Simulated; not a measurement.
The system is EuMg2Bi2, space group P-3m1.

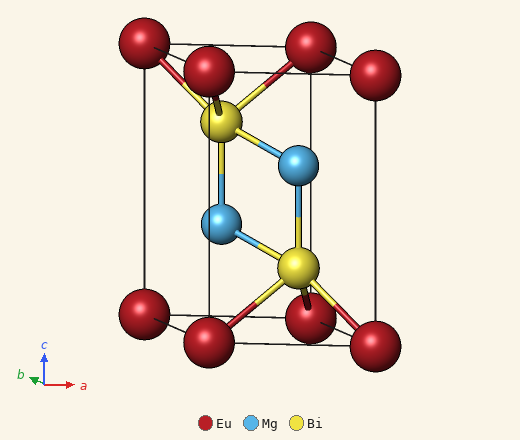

The structure (europium red, magnesium blue, bismuth yellow). Bonds to atoms that aren't drawn are left out. Some periodic images of atoms are drawn too.

```yaml
crystal:
  lattice:
    - [4.77160, 0.00000, 0.00000]
    - [-2.38580, 4.13233, 0.00000]
    - [0.00000, 0.00000, 7.83650]
  atoms:
    - { symbol: Eu, position: [0.00000, 0.00000, 0.00000] }
    - { symbol: Mg, position: [0.66667, 0.33333, 0.62760] }
    - { symbol: Mg, position: [0.33333, 0.66667, 0.37240] }
    - { symbol: Bi, position: [0.66667, 0.33333, 0.24992] }
    - { symbol: Bi, position: [0.33333, 0.66667, 0.75008] }
```

Computed with an electronic-structure code: PBE with U = 6 eV on Eu f; plane-wave spin-polarised DFT, collinear, default PAW files, self-consistent single point. Settings: cutoff 420 eV, 8×8×6 k-mesh, Fermi-Dirac occupations, smearing width 0.05 eV, search for lower states off, initial order ferro +, supercell matrix ([1, 0, 0], [0, 1, 0], [0, 0, 1]), start orbitals atoms, PAW set soft 2, starting moments 7 0 0 0 0 μB. The run is spin-polarised. Functional: PBE with U = 6 eV on Eu f. The cell is a database entry; whether it is the phase that this substance takes at low temperature was not checked, so the results belong to this structure alone. The program's own search for lower states was off in the run that this rests on. The 4f shell is half filled, so it carries no orbital moment to first order.

**Question.** Predict the site moment.

By Hund's rule a half-filled 4f shell holds seven parallel spins, so Eu carries about 7 μB. The site moments add up to 6.91 μB, near the cell's 7.00 μB; the rest lies between the atoms. Symmetry leaves 3 kinds of site among the 5 atoms, and equivalent atoms carry values of equal size. Of the site moment by atom, the largest in size is 6.97 μB, on Eu1.

Site moment by atom:

```
atom  site moment (μB)
 Eu1              6.97
 Mg2             -0.01
 Mg3             -0.01
 Bi4             -0.02
 Bi5             -0.02
```

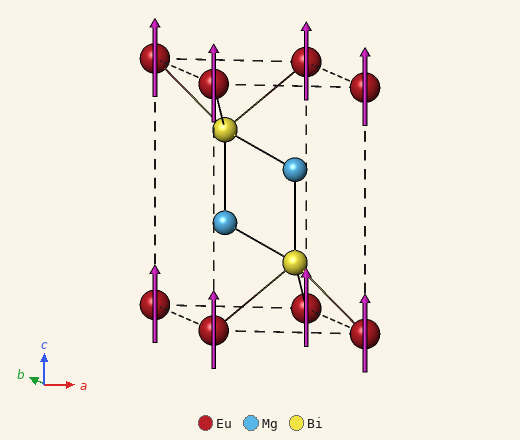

Site moment as arrows, the longest 6.97 μB. Up and down stand for the sign. Arrows give size and sign along the axis of quantisation, drawn up and down the page.

Cost of the run (SCF, PBE+U, spin-polarised, EuMg2Bi2, 5 atoms, k-mesh 8×8×6, cutoff 420 eV): 19 s of wall time on 4 threads of Arm Neoverse V2, shared host.

[Logs and program files are shortened in this print: banners, set-up blocks, solver, clock and traceback lines can be left out without a mark of their own.]

[Logs are printed without paths, hosts, clocks, repeated set-up lines and the standing remarks that a program may print on its own settings, such as how far it seeks lower states.]

[Hosts, paths, dates, database ids (printed as entryN), source tags and the programs' standing remarks are cut or masked in the printed files.]

[Where a cell is said to come from a database of computed structures, the database is the Materials Project.]
